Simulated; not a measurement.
A Fermi-surface calculation for CeCoSi₂Rh in space group I-4m2.

```
CELL_PARAMETERS angstrom
-2.00756 2.00756 5.00152
2.00756 -2.00756 5.00152
2.00756 2.00756 -5.00152
ATOMIC_POSITIONS crystal
Ce 0.00000 0.00000 0.00000
Co 0.25000 0.75000 0.50000
Si 0.62471 0.62471 0.00000
Si 0.37529 0.37529 0.00000
Rh 0.75000 0.25000 0.50000
```

These are results of DFT PBEsol, scalar-relativistic, plane waves, PAW; levels and slopes on a dense k mesh at the converged density, not measurements. No spin polarisation. k mesh for the levels: 24×24×24. The geometry was not relaxed (residual pressure −6 GPa). The cell comes from a database of computed structures, not from a measurement.

Three bands cross the Fermi level; this is a three-dimensional metal. Band 29 and band 30 end within 29 meV of the level without crossing it. The density of states at the Fermi level is 8.8 states/eV per primitive cell. The intraband plasma frequencies along the cartesian axes x, y and z of the cell as given are 1.8, 1.8 and 2.2 eV.

Band 26: four hole pockets on the G–M line (each 0.14 % of the zone), only 40 meV deep; weight Ce (57 %), Co (20 %), Si (12 %) and Rh (11 %).
Band 27: one hole pocket in a ring or shell around M (12 % of the zone); weight Ce (52 %), Co (22 %), Si (14 %) and Rh (12 %).
Band 28: one electron pocket centred at Γ (13 % of the zone).
A pocket cut by a face of the zone is counted once with the part on the opposite face.
Weights are shares of the states' density in the atoms' Voronoi cells.
The shape of the surface of band 26 changes its kind within 0.03 eV of this level, so small parts may appear, vanish, join or separate.

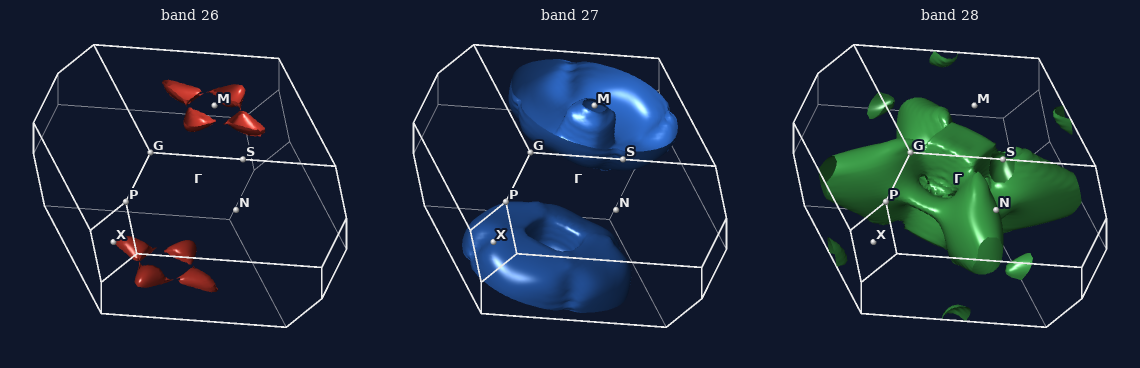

Each panel holds one band. The brighter face of a sheet looks towards empty states.

The f shell has no Hubbard term here, so f bands at the Fermi level, and with them the metal itself, can be an artefact. Spin-orbit coupling is left out; with Ce and Rh it can split, shift or remove sheets. A magnetic state wasn't tried and may lie lower. A band edge lies within 0.03 eV of the Fermi level, so pockets and density of states there aren't settled. Necks and pockets thinner than about two mesh steps aren't resolved, so separate pockets may in truth be joined.

Time for the whole run: 2.8 min on 2 threads of Arm Neoverse V2, on a shared host, peak memory 1.4 GiB.
